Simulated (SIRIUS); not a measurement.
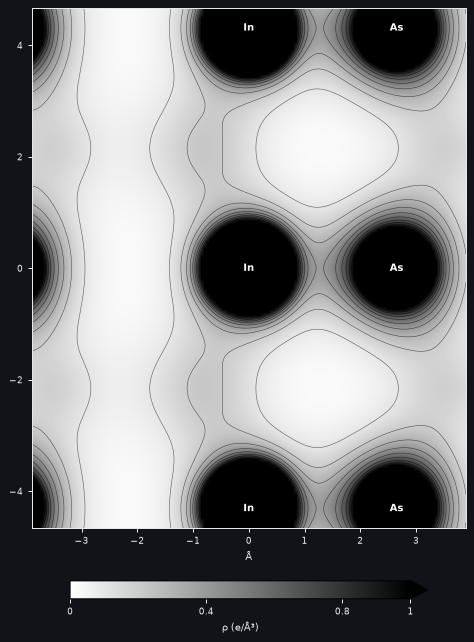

The picture shows: InAs. Total electron density on the (11̄0) plane of the conventional cell.

Space group P6₃mc; a structure from a database of computed crystals, not necessarily the ambient phase.

Method: Kohn-Sham DFT of a periodic cell, PBE, all-electron FP-LAPW in SIRIUS 7.12.0.

The calculation treats all electrons.

Describe what can be read from this map.

Answer.
- The section cuts through In and As sites.
- In–As (2.65 Å): the density is about 0.4 e/Å³ at the midpoint.
- Between the atoms the lowest density in this plane is 0.02 e/Å³.

A run of the PBE single point behind this (4 atoms in its input) took 2.7 min of wall time on one thread of AMD EPYC 7R13 (Zen 3). The host was shared with other jobs.
